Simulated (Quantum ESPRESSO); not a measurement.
# Zone-centre vibrations of BaC₂

BaC₂, trigonal, space group R3̄m (No. 166); a = 5.035 Å and c = 7.314 Å. The modes were computed with LDA in Quantum ESPRESSO (a plane-wave cutoff of 1007 eV and 6 × 6 × 6 k-points). Each line is drawn with a width of 12 cm⁻¹, chosen for the plot; the lines are those of transverse modes, and the longitudinal ones of polar modes lie higher.

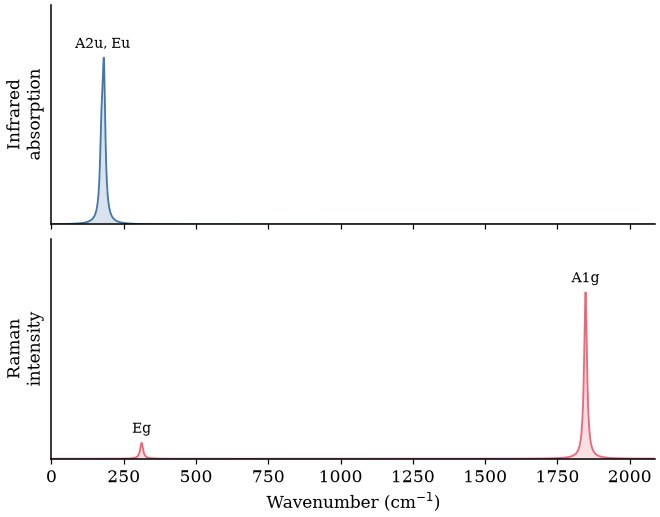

## Exercises

1. At which wavenumber is the strongest infrared line?
2. How many lines does the infrared spectrum show, counting those above 3 % of the strongest?
3. Is there a mode that shows in both spectra, and what does that say about the crystal?

## Answers

1. 181.2 cm⁻¹.
2. Two, although there are 6 optical modes at the zone centre.
3. No. That fits a crystal with a centre of inversion.

```
frequency (cm⁻¹)  modes  symmetry  infrared (strongest = 100)  Raman (strongest = 100)
           172.8      1       A2u                          46                        0
           181.2      2        Eu                         100                        0
           311.7      2        Eg                           0                      9.6
          1847.1      1       A1g                           0                      100
```

The structure is taken as given: this run doesn't tell whether it is the form that the compound takes at room conditions.

Wall times in the study that this comes from, which may hold more runs than are used here (LDA, BaC2, 3 atoms, k-mesh 6×6×6, cutoff 74 Ry), on shared hosts:

| program | run | hardware | wall time |
| --- | --- | --- | --- |
| Quantum ESPRESSO's pw.x | SCF | 4 MPI ranks of Arm Neoverse V2 | 6.4 s |
| Quantum ESPRESSO's ph.x | phonons by linear response | 4 MPI ranks of Arm Neoverse V2 | 5.5 min |
| Quantum ESPRESSO's dynmat.x | zone-centre modes, IR and Raman | 1 thread of Arm Neoverse V2 | 0.51 s |

Each time is that of one step. Some steps read the files of earlier runs, which need not all be listed here.

[This study's Quantum ESPRESSO runs used a patched development version (8.0dev).]
